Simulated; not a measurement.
# LiMnO2: which magnetic order is lowest

Wanted: the moments of LiMnO2 and the energy of each order that was tried.

Method: PBEsol with U = 4 eV on Mn d; plane-wave spin-polarised DFT, collinear, PAW, self-consistent single point; PAW set soft_1.

**1. The structure**

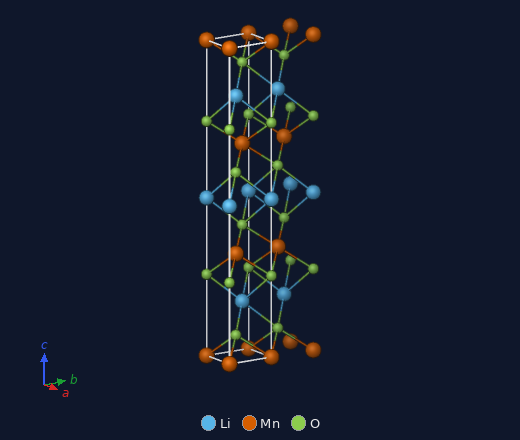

Start, viewed slightly off an axis; lithium blue, manganese orange, oxygen green. 1×2×1 cells are drawn. This picture shows the conventional cell, with its axes. Bonds to atoms that aren't drawn are left out. Some periodic images of atoms are drawn too.

**2. Order 1, typed as ferro +**

The density is converged from the given moments; the state reached depends on that start.

All moments start parallel, the simplest order.

File input.yaml:

```yaml
crystal:
  lattice:
    - [1.5111172702, 0.8724439627, 4.8833847127]
    - [-1.5111172702, 0.8724439627, 4.8833847127]
    - [0.0, -1.7448879254, 4.8833847127]
  atoms:
    - { symbol: Li, position: [0.5, 0.5, 0.5] }
    - { symbol: Mn, position: [0.0, 0.0, 0.0], spin: 4.5 }
    - { symbol: O, position: [0.25758, 0.25758, 0.25758] }
    - { symbol: O, position: [0.74242, 0.74242, 0.74242] }
magnetization:
  spin_polarized: true
kpoints:
  mp_grid: { grid: [10, 10, 10] }
hamiltonian:
  xc: pbesol
  hubbard:
    sites: [{ species: Mn, l: d, u_eff: 4.0 }]
    projectors: ortho-atomic
  pseudopotentials: { kind: paw, paw: { folder: soft_1 }, xc_functional: pbe }
scf:
  occupations: { method: fermi_dirac, width: 0.05 }
checkpoint:
  write: ground.run
  compress: false
  write_wavefunctions: false
  write_every: 100000
```

Started as:

```console
$ dft run input.yaml --threads 4 --pin off --max-ram 8192MiB --backend cpu --events-out ev --progress --plain --runs-dir out
```

Numbers of over 12 decimals in the logs are rounded to 6 here.

The program printed:

```text
basis.fft_grid_basis auto: the FFT boxes are laid along the combinations [[1, 0, -1], [0, 1, -1], [0, 0, 1]] of the cell's own vectors, 3.022, 3.022 and 5.186 Å long. The dense box has 24×24×36 points. Along the cell's own vectors, as sized, it would have 36×36×36, 2.25 times as many. Of the 12 symmetry operations that the crystal satisfies within crystal.symmetry.tolerance (time reversal apart; of a slab, those that [...]
Engine: dft, x86_64-unknown-linux-gnu
Pseudopotentials: kind: paw
Pseudopotential: Li, paw, valence charge 3, recommended cutoff 420 eV (normal), soft_1/Li.paw
Pseudopotential: Mn, paw, valence charge 15, recommended cutoff 420 eV (normal), soft_1/Mn.paw
Pseudopotential: O, paw, valence charge 6, recommended cutoff 420 eV (normal), soft_1/O.paw
Functional definition: PBEsol
  exchange = pbesol_x
  correlation = pbesol_c
Crystal: 4 atoms, lattice volume = 38.629 Å³
Basis set: ecut = 420 eV, 731 PW (Γ), FFT grids on a1−a3, a2−a3, a3
Bands: 22, of which v1, the nominal top of the filled ones, is band 15 counted from 1 (14 counted from 0)
Symmetry: 12 space group operations
Space group: R-3m (ITA 166), of the structure as read, at distance tolerance 3.4e-5 Å
Magnetic group: BNS 166.97 (UNI 1327), of the structure as read, at distance tolerance 3.4e-5 Å
k-points: 116 of 1000
Non-local potential: Li, projectors of the file, l = 0: 3, l = 1: 2, l = 2: 1
Non-local potential: Mn, projectors of the file, l = 0: 3, l = 1: 2, l = 2: 3, l = 3: 1
Non-local potential: O, projectors of the file, l = 0: 2, l = 1: 2, l = 2: 1
PAW form: soft (Blöchl's): semilocal exchange-correlation on the pseudo side does not see the compensation charge
PAW frozen core: Mn, regenerated for the run's functional, and the local potential with it (the file was generated under x = pbe(κ = 0.804, μ = 0.219515), c = pbe(β = 0.066725))
PAW frozen core: O, regenerated for the run's functional, and the local potential with it (the file was generated under x = pbe(κ = 0.804, μ = 0.219515), c = pbe(β = 0.066725))
PAW one-centre angular grid: Li, 110 points (default); XC on 64 Gauss nodes
PAW one-centre angular grid: Mn, 590 points (default); XC on 64 Gauss nodes
PAW one-centre angular grid: O, 110 points (default); XC on 64 Gauss nodes
Initial density: superposition of atomic densities (chi_scale 0.1, normalization cell, long waves kept (reshape's long-wave potential 0.13 eV rms))
Starting moments: Σ|m| = 4.5 μB on 1 of 4 sites
Initial wavefunctions: pseudopotential atomic-orbital guess
Functional: x = pbesol(κ = 0.804, μ = 0.123457), c = pbesol(β = 0.046)
SCF iter   1: F=—  HF=-5195.816705 eV  |F-HF|=—  |Δ(HF+E_count)|=         —  Δρ=1.22e-1 (↑1.04e-1 ↓1.22e-1)  dr2=1.83e1  dr2_m=9.62e-2  M=4.000 μB ∫|m|=4.048 μB  β_m=0.30  ethr=3.10e-3  ⟨swp⟩=5.5  Hψ=19903  notcnv=0
preconditioner: auto → Kerker (q_TF=auto, 2.616 Å⁻¹)  [metal: Δε(μ)=0.017 eV  Ē_g=13.180 eV  σ=0.050 eV  W_gap=0.08  n_scr=16 (ndim 8)  ℏωp=26.7 eV  f_vac=0.000  D(μ)=1.51/eV (n_scr^D=16)]
spin=Collinear: Kerker preconditioning applied to the charge; magnetization (m = ρ↑ − ρ↓) channel mixes plain (no charge-response kernel on spin).
SCF iter   2: F=—  HF=-5193.388790 eV  |F-HF|=—  |Δ(HF+E_count)|=    2.43e0  Δρ=2.86e-2 (↑2.86e-2 ↓2.74e-2)  dr2=9.33e-1  dr2_m=9.59e-2  M=4.000 μB ∫|m|=4.418 μB  β_m=1.00  ethr=3.10e-3  ⟨swp⟩=3.0  Hψ=12588  notcnv=0  defer=215
SCF iter   3: F=—  HF=-5193.518815 eV  |F-HF|=—  |Δ(HF+E_count)|=   1.30e-1  Δρ=1.55e-2 (↑1.55e-2 ↓1.21e-2)  dr2=3.18e-1  dr2_m=5.38e-3  M=4.000 μB ∫|m|=4.470 μB  β_m=1.00  ethr=3.10e-3  ⟨swp⟩=1.7  Hψ=6697  notcnv=0  defer=215
SCF iter   4: F=—  HF=-5193.576150 eV  |F-HF|=—  |Δ(HF+E_count)|=   5.73e-2  Δρ=9.93e-3 (↑9.93e-3 ↓5.00e-3)  dr2=5.42e-2  dr2_m=3.01e-3  M=4.000 μB ∫|m|=4.465 μB  β_m=0.30  ethr=1.06e-3  ⟨swp⟩=2.5  Hψ=8678  notcnv=0  defer=215
Mixer restart at iter 4: flushing history
spin-set hold released at iteration 4 (site moments contracting): the magnetisation degrees of freedom join the quasi-Newton model from the next iteration; the mixer history was flushed
SCF iter   5: F=—  HF=-5193.603933 eV  |F-HF|=—  |Δ(HF+E_count)|=   2.78e-2  Δρ=7.87e-3 (↑7.87e-3 ↓3.74e-3)  dr2=3.38e-2  dr2_m=2.06e-3  M=4.000 μB ∫|m|=4.460 μB  β_m=0.65  ethr=1.81e-4  ⟨swp⟩=1.5  Hψ=6264  notcnv=0  defer=215
SCF iter   6: F=—  HF=-5193.626400 eV  |F-HF|=—  |Δ(HF+E_count)|=   2.25e-2  Δρ=1.19e-3 (↑1.03e-3 ↓1.19e-3)  dr2=1.43e-3  dr2_m=2.10e-5  M=4.000 μB ∫|m|=4.445 μB  β_m=0.75  ethr=1.13e-4  ⟨swp⟩=2.2  Hψ=8704  notcnv=0  defer=215
SCF iter   7: F=—  HF=-5193.627072 eV  |F-HF|=—  |Δ(HF+E_count)|=   6.72e-4  Δρ=7.14e-4 (↑7.14e-4 ↓3.90e-4)  dr2=6.16e-4  dr2_m=4.06e-5  M=4.000 μB ∫|m|=4.441 μB  β_m=0.78  ethr=4.76e-6  ⟨swp⟩=2.0  Hψ=8878  notcnv=0  defer=215
SCF iter   8: F=—  HF=-5193.627100 eV  |F-HF|=—  |Δ(HF+E_count)|=   2.85e-5  Δρ=4.35e-4 (↑3.92e-4 ↓4.35e-4)  dr2=4.88e-4  dr2_m=1.29e-6  M=4.000 μB ∫|m|=4.441 μB  β_m=0.85  ethr=2.05e-6  ⟨swp⟩=2.3  Hψ=7545  notcnv=0  defer=215
SCF iter   9: F=—  HF=-5193.627050 eV  |F-HF|=—  |Δ(HF+E_count)|=   5.02e-5  Δρ=2.11e-4 (↑2.11e-4 ↓1.88e-4)  dr2=1.20e-4  dr2_m=4.98e-7  M=4.000 μB ∫|m|=4.440 μB  β_m=0.76  ethr=1.63e-6  ⟨swp⟩=1.4  Hψ=5213  notcnv=0  defer=215
SCF iter  10: F=—  HF=-5193.627025 eV  |F-HF|=—  |Δ(HF+E_count)|=   2.55e-5  Δρ=7.60e-5 (↑7.60e-5 ↓7.22e-5)  dr2=2.54e-5  dr2_m=3.00e-8  M=4.000 μB ∫|m|=4.439 μB  β_m=0.88  ethr=4.01e-7  ⟨swp⟩=2.4  Hψ=6672  notcnv=0  defer=215
SCF iter  11: F=—  HF=-5193.627019 eV  |F-HF|=—  |Δ(HF+E_count)|=   5.69e-6  Δρ=4.69e-5 (↑4.69e-5 ↓2.06e-5)  dr2=2.78e-6  dr2_m=1.88e-7  M=4.000 μB ∫|m|=4.439 μB  β_m=0.94  ethr=8.46e-8  ⟨swp⟩=2.1  Hψ=6856  notcnv=0  defer=215
SCF iter  12: F=—  HF=-5193.627018 eV  |F-HF|=—  |Δ(HF+E_count)|=   6.35e-7  Δρ=1.82e-5 (↑1.82e-5 ↓5.97e-6)  dr2=2.10e-7  dr2_m=2.16e-8  M=4.000 μB ∫|m|=4.439 μB  β_m=0.97  ethr=9.25e-9  ⟨swp⟩=2.2  Hψ=6548  notcnv=0  defer=215
SCF iter  13: F=-5193.627018 eV  HF=-5193.627018 eV  |F-HF|=1.76e-9  |Δ(HF+E_count)|=   4.73e-9  Δρ=2.09e-6 (↑2.09e-6 ↓1.42e-6)  dr2=3.73e-9  dr2_m=2.36e-10  M=4.000 μB ∫|m|=4.439 μB  ethr=3.33e-10  ⟨swp⟩=2.0  Hψ=9517  notcnv=0
SCF 1 converged in 13 iterations: F = -5193.627018 eV  dr2 = 3.73e-9
  greatest PAW one-centre occupation: 1.001 electrons in one spin orbital (limit 2), on the Mn atom at site 1 (counted from 0), in its partial waves of l = 1
Symmetry: 4 space group operations
k-points: 282 of 1000
Initial density: read from a saved state, or passed on in memory by an earlier SCF of this step, an earlier step, the calling program or the single point that the run made first
Starting moments: Σ|m| = 4.5 μB on 1 of 4 sites; this step starts from the density that it was given
Initial wavefunctions: those read from a saved state, or passed on in memory by an earlier step or the calling program
iter 1 solved again at ethr=1.29e-11 eV; its pass at ethr=3.33e-6 eV (dr2=3.86e-9 eV) is discarded
SCF iter   1: F=—  HF=-5193.627018 eV  |F-HF|=—  |Δ(HF+E_count)|=         —  Δρ=2.12e-6 (↑2.12e-6 ↓1.51e-6)  dr2=3.89e-9  dr2_m=2.53e-10  M=4.000 μB ∫|m|=4.439 μB  ethr=1.29e-11  ⟨swp⟩=1.0  Hψ=64730  notcnv=0
preconditioner: auto → Kerker (q_TF=auto, 2.616 Å⁻¹)  [metal: Δε(μ)=0.017 eV  Ē_g=13.706 eV  σ=0.050 eV  W_gap=0.09  n_scr=16 (ndim 8)  ℏωp=26.7 eV  f_vac=0.000  D(μ)=1.72/eV (n_scr^D=16)]
spin=Collinear: Kerker preconditioning applied to the charge; magnetization (m = ρ↑ − ρ↓) channel mixes plain (no charge-response kernel on spin).
SCF iter   2: F=—  HF=-5193.627019 eV  |F-HF|=—  |Δ(HF+E_count)|=   3.33e-7  Δρ=5.83e-5 (↑5.83e-5 ↓3.15e-5)  dr2=1.92e-6  dr2_m=1.98e-7  M=4.000 μB ∫|m|=4.439 μB  ethr=3.33e-6  ⟨swp⟩=1.0  Hψ=44334  notcnv=0
SCF iter   3: F=—  HF=-5193.627018 eV  |F-HF|=—  |Δ(HF+E_count)|=   3.24e-7  Δρ=8.41e-6 (↑8.41e-6 ↓2.88e-6)  dr2=4.50e-8  dr2_m=3.18e-9  M=4.000 μB ∫|m|=4.439 μB  ethr=3.33e-10  ⟨swp⟩=1.0  Hψ=27072  notcnv=0
SCF iter   4: F=-5193.627018 eV  HF=-5193.627018 eV  |F-HF|=2.11e-10  |Δ(HF+E_count)|=   8.67e-9  Δρ=6.11e-7 (↑6.11e-7 ↓2.02e-7)  dr2=2.38e-10  dr2_m=1.91e-11  M=4.000 μB ∫|m|=4.439 μB  ethr=1.99e-10  ⟨swp⟩=1.0  Hψ=27072  notcnv=0
an SCF along what the orbitals of the run's state read of its open shells (or to have them read: on a GPU, or by another smearing), with 8 of the crystal's symmetry operations given up (282 k-points in place of 116), reached no lower state that the run goes on to. This is no proof of a minimum
SCF converged after 13 iterations
Magnetization: 4.0000 μB (17.0000 up, 13.0000 down)
Absolute magnetization: 4.4402 μB (∫|ρ↑−ρ↓|, with the PAW one-centre terms)
Spin contamination: 0.2141 ħ² per cell (⟨S²⟩ above its minimum at these occupations)
Per-site moments (μB) at R_I (Å): [(0.00563806, 0.905489), (3.677380, 0.853016), (-0.101690, 0.853016), (-0.101690, 0.853016)]
Free energy (F): -5193.627018 eV
Harris-Foulkes:  -5193.627018 eV  (|F-HF|=1.76e-9)
Internal energy: -5193.611963 eV  (E = F + TS)
E sigma→0 (E₀):  -5193.619490 eV
Entropy (-TS):   -0.015056 eV (-3.764 meV/atom)
Fermi energy:    8.859355 eV
--- Per-component energies (eV) ---
  E_band       = -404.441852
  E_kinetic    = 663.569562
  E_local      = -3489.159440  (includes V_loc(G=0)·N_el)
  E_nonlocal   = 546.083772
  E_hartree    = 1330.129686
  E_xc         = -257.237128
  E_vxc        = -330.230856  (∫ρ·V_xc dr)
  E_hubbard    = 1.501343  (on-site DFT+U / exact-exchange correction)
  E_vhub       = -7.257088  (the Hubbard potential's part of the band-sum identity)
  E_paw        = -1632.615634  (= ΣΔE_a)
  E_vpaw       = -447.711975  (= ΣTr[D̂ρ^β])
  E_aug_tail   = 0.001825  (compensation charges beyond the density's cutoff)
  E_ewald      = -2356.126174
  E_core_change = 0.240226  (= ΣΔE_core)
  E_smearing   = -0.015056  (= −TS)
  E_closure    = 0.000000  (closes the sum)
  Σ components = -5193.627018   (vs F -5193.627018, Δ=0.00e0)
Occupation matrices written to <dir>
```

Wall time 22 s (4 threads of Intel Xeon Platinum 8375C at 2.90GHz (Ice Lake), shared host); peak memory 1.5 GiB; 79 s of CPU time.

Site moment by atom:

| atom | site moment (μB) |
| --- | --- |
| Li1 | 0.01 |
| Mn2 | 3.68 |
| O3 | -0.10 |
| O4 | -0.10 |

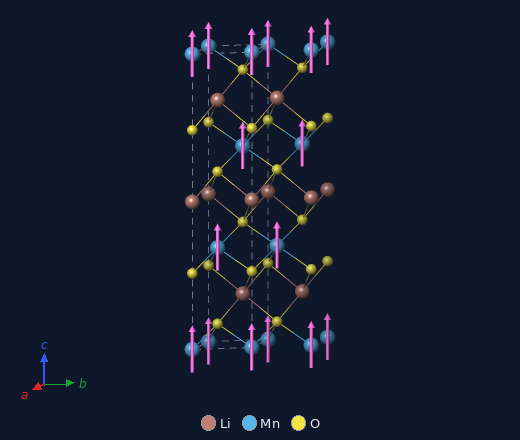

Site moment as arrows, the longest 3.68 μB. Up and down stand for the sign. Arrows give size and sign along the axis of quantisation, drawn up and down the page. Bonds to atoms that aren't drawn are left out. 1×2×1 conventional cells are drawn. Some periodic images of atoms are drawn too.

The run ends ferromagnetic, with moments up to 3.68 μB.

**3. Start 2: antiferro q=(0,1/2,1/2) +−**

Wavevectors q are in fractions of the reciprocal vectors of the first cell as typed.

Opposed moments come next; the k mesh has the same density, so that energies compare.

To compare like with like, the orbital state of the lowest run so far is carried over.

This order needs a doubled cell of 8 atoms.

File input.yaml:

```yaml
crystal:
  lattice:
    - [1.5111172702, 0.8724439627, 4.8833847127]
    - [-3.0222345404, 1.7448879254, 9.7667694254]
    - [-1.5111172702, -0.8724439627, 9.7667694254]
  atoms:
    - { symbol: Li, position: [0.5, 0.0, 0.5] }
    - { symbol: Li, position: [0.5, 0.5, 0.5] }
    - { symbol: Mn, position: [0.0, 0.0, 0.0], spin: 4.5 }
    - { symbol: Mn, position: [0.0, 0.5, 0.0], spin: -4.5 }
    - { symbol: O, position: [0.25758, 0.0, 0.25758] }
    - { symbol: O, position: [0.25758, 0.5, 0.25758] }
    - { symbol: O, position: [0.74242, 0.0, 0.74242] }
    - { symbol: O, position: [0.74242, 0.5, 0.74242] }
magnetization:
  spin_polarized: true
kpoints:
  mp_grid: { grid: [10, 5, 10] }
hamiltonian:
  xc: pbesol
  hubbard:
    occupation_matrices:
      a1_more:
        matrix:
          - [0.9974, 0.0, 0.0, 0.0, 0.0]
          - [0.0, 0.8796, 0.0, 0.0, 0.086]
          - [0.0, 0.0, 0.8796, 0.086, 0.0]
          - [0.0, 0.0, 0.086, 0.9325, 0.0]
          - [0.0, 0.086, 0.0, 0.0, 0.9325]
      a1_less:
        matrix:
          - [0.0531, 0.0, 0.0, 0.0, 0.0]
          - [0.0, 0.1252, 0.0, 0.0, -0.0574]
          - [0.0, 0.0, 0.1252, -0.0574, 0.0]
          - [0.0, 0.0, -0.0574, 0.1023, 0.0]
          - [0.0, -0.0574, 0.0, 0.0, 0.1023]
    sites:
      - { site: 2, l: d, u_eff: 4.0, starting_ns: [{ spin: up, occupation_matrix: a1_more }, { spin: down, occupation_matrix: a1_less }] }
      - { site: 3, l: d, u_eff: 4.0, starting_ns: [{ spin: up, occupation_matrix: a1_less }, { spin: down, occupation_matrix: a1_more }] }
    projectors: ortho-atomic
  pseudopotentials: { kind: paw, paw: { folder: soft_1 }, xc_functional: pbe }
scf:
  occupations: { method: fermi_dirac, width: 0.05 }
  lower_state_search: "off"
checkpoint:
  write: ground.run
  compress: false
  write_wavefunctions: false
  write_every: 100000
```

The program printed:

```text
[...]
Crystal: 8 atoms, lattice volume = 77.257 Å³
Basis set: ecut = 420 eV, 1495 PW (Γ), FFT grids on a1, a2−a3, −2a1+a3
Bands: 43, of which v1, the nominal top of the filled ones, is band 30 counted from 1 (29 counted from 0)
Symmetry: 4 space group operations
[...]
k-points: 156 of 500
[...]
Starting moments: Σ|m| = 9 μB on 2 of 8 sites
Starting magnetic order: antiferromagnet; a translation exchanges its spin sublattices: spin-degenerate at every k-point
[...]
SCF iter   1: F=—  HF=-10392.178420 eV  |F-HF|=—  |Δ(HF+E_count)|=         —  Δρ=1.27e-1 (↑1.27e-1 ↓1.27e-1)  dr2=4.57e1  dr2_m=5.98e-1  M=0.000 μB ∫|m|=7.719 μB  β_m=0.30  ethr=3.10e-3  ⟨swp⟩=5.6  Hψ=23865  notcnv=0  defer=40
[...]
SCF iter  16: F=-10387.220916 eV  HF=-10387.220916 eV  |F-HF|=3.00e-9  |Δ(HF+E_count)|=   1.39e-6  Δρ=4.94e-6 (↑4.94e-6 ↓4.94e-6)  dr2=1.52e-8  dr2_m=9.70e-9  M=0.000 μB ∫|m|=8.611 μB  ethr=1.67e-10  ⟨swp⟩=1.0  Hψ=17982  notcnv=0
SCF 1 converged in 16 iterations: F = -10387.220916 eV  dr2 = 1.52e-8
[...]
SCF converged after 16 iterations
Magnetization: 0.0000 μB (30.0000 up, 30.0000 down)
Absolute magnetization: 8.6311 μB (∫|ρ↑−ρ↓|, with the PAW one-centre terms)
[...]
Per-site moments (μB) at R_I (Å): [(0.00182964, 0.905489), (-0.00182964, 0.905489), (3.590041, 0.853016), (-3.590041, 0.853016), (-0.068021, 0.853016), (0.068021, 0.853016), (-0.068021, 0.853016), (0.068021, 0.853016)]
Free energy (F): -10387.220916 eV
[...]
Internal energy: -10387.197760 eV  (E = F + TS)
E sigma→0 (E₀):  -10387.209338 eV
Entropy (-TS):   -0.023156 eV (-2.894 meV/atom)
Fermi energy:    8.848616 eV
[...]
--- Specified on-site occupations, and those of the state reported ---
  electrons in the specified blocks: 10.2594 specified, 10.2462 found
  site 3 (l=d) ↓: largest change of an orbital's occupation 0.1891; electrons 4.6216 specified, 4.5651 found; spectral distance 0.2308
  site 2 (l=d) ↑: largest change of an orbital's occupation 0.1891; electrons 4.6216 specified, 4.5651 found; spectral distance 0.2308
[...]
Occupation matrices written to <dir>
```

It took 9 s on 4 threads; peak memory 1 GiB.

Site moment by atom:

| atom | site moment (μB) |
| --- | --- |
| Li1 | 0.00 |
| Li2 | 0.00 |
| Mn3 | 3.59 |
| Mn4 | -3.59 |
| O5 | -0.07 |
| O6 | 0.07 |
| O7 | -0.07 |
| O8 | 0.07 |

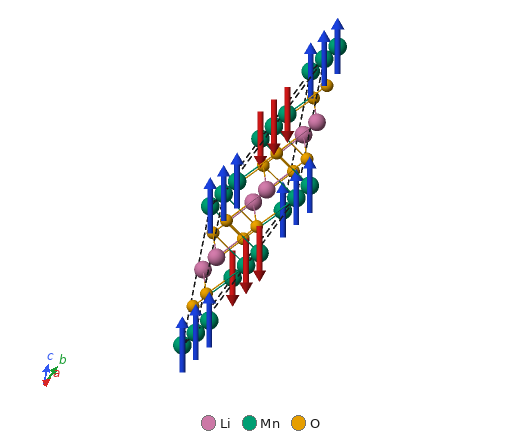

Site moment as arrows, the longest 3.59 μB. Up and down stand for the sign. Arrows give size and sign along the axis of quantisation, drawn up and down the page. The two directions have two colours. Bonds to atoms that aren't drawn are left out. 2×1×1 cells are drawn. Some periodic images of atoms are drawn too.

The program warns that the typed orbital occupations were not kept in this run.

The run ends antiferromagnetic, with moments up to 3.59 μB, 4.14 meV an atom above the first run in free energy.

**4. Start 3: antiferro q=(0,0,1/2) +−**

A self-consistent run from these starting moments shows which magnetic state they lead to.

The shells start from the occupation matrices of the lowest run so far, in the hope that the orders share one orbital state.

This order needs a doubled cell of 8 atoms.

This run holds the same structure in another cell (b 10.372 → 5.186 Å, c 9.921 → 10.372 Å, α 16.9 → 33.9°, β 29.8 → 33.9°).

input.yaml, the sections that differ from step 3:

```yaml
crystal:
  lattice:
    - [1.5111172702, 0.8724439627, 4.8833847127]
    - [-1.5111172702, 0.8724439627, 4.8833847127]
    - [0.0, -3.4897758508, 9.7667694254]
  atoms:
    - { symbol: Li, position: [0.5, 0.5, 0.25] }
    - { symbol: Li, position: [0.5, 0.5, 0.75] }
    - { symbol: Mn, position: [0.0, 0.0, 0.0], spin: 4.5 }
    - { symbol: Mn, position: [0.0, 0.0, 0.5], spin: -4.5 }
    - { symbol: O, position: [0.25758, 0.25758, 0.12879] }
    - { symbol: O, position: [0.25758, 0.25758, 0.62879] }
    - { symbol: O, position: [0.74242, 0.74242, 0.37121] }
    - { symbol: O, position: [0.74242, 0.74242, 0.87121] }
kpoints:
  mp_grid: { grid: [10, 10, 5] }
# magnetization, hamiltonian, scf, checkpoint: as in step 3
```

The program printed:

```text
[...]
Crystal: 8 atoms, lattice volume = 77.257 Å³
Basis set: ecut = 420 eV, 1489 PW (Γ), FFT grids on a1−a2, a2, −a1−a2+a3
Bands: 43, of which v1, the nominal top of the filled ones, is band 30 counted from 1 (29 counted from 0)
Symmetry: 4 space group operations
[...]
k-points: 141 of 500
[...]
Starting moments: Σ|m| = 9 μB on 2 of 8 sites
[...]
Free energy (F): -10387.214025 eV
[...]
Internal energy: -10387.194534 eV  (E = F + TS)
E sigma→0 (E₀):  -10387.204279 eV
Entropy (-TS):   -0.019492 eV (-2.436 meV/atom)
Fermi energy:    8.842026 eV
[...]
--- Specified on-site occupations, and those of the state reported ---
  electrons in the specified blocks: 10.2594 specified, 10.2442 found
[...]
Occupation matrices written to <dir>
[key lines of the parts left out:]
SCF converged after 15 iterations
Magnetization: 0.0000 μB (30.0000 up, 30.0000 down)
```

Wall time 7.5 s (4 threads); peak memory 0.97 GiB.

(Part 1 of 2 ends here.)

[Logs and program files are shortened in this print: banners, set-up blocks, solver, clock and traceback lines can be left out without a mark of their own.]

[Logs are printed without paths, hosts, clocks, repeated set-up lines and the standing remarks that a program may print on its own settings, such as how far it seeks lower states.]

[Hosts, paths, dates, database ids (printed as entryN), source tags and the programs' standing remarks are cut or masked in the printed files.]

[Where a cell is said to come from a database of computed structures, the database is the Materials Project.]
